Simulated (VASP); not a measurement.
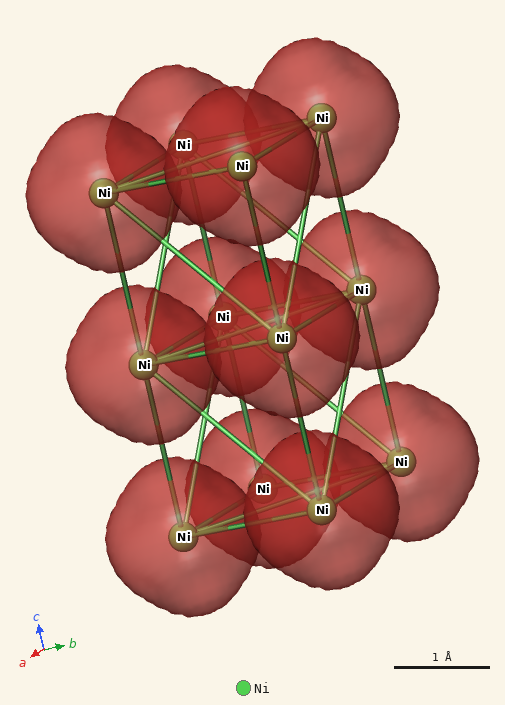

Figure 1: Ni. Isosurfaces of the spin density (up minus down) at +0.05 (red) and −0.05 e/Å³ (blue), seen slightly off an axis. Sticks mark near contacts.

Space group Fm-3m; a structure from a database of computed crystals, not necessarily the ambient phase; computed pressure about −19 GPa in this cell; spin-polarised.

Theory: VASP, VASP Kohn-Sham DFT of a periodic cell, LDA, DFT+U, VASP PAW LDA potentials, recommended.

> Where is the spin, and how is it ordered?

The spin density sits on Ni: +0.7 μB (×2) in one cell of 2 atoms: parallel moments (a ferromagnetic arrangement) in this solution. The cell of the calculation (2 atoms) carries 1.4 μB of net spin moment. Only one sign reaches the isovalue.

Run time: the LDA+U single point behind this (2 atoms in its input) needed 50 s (wall time) on one MPI rank of Intel Xeon 6975P-C (Granite Rapids). Command: `mpirun -np 1 vasp_std > vasp.out`. The host was shared with other jobs.
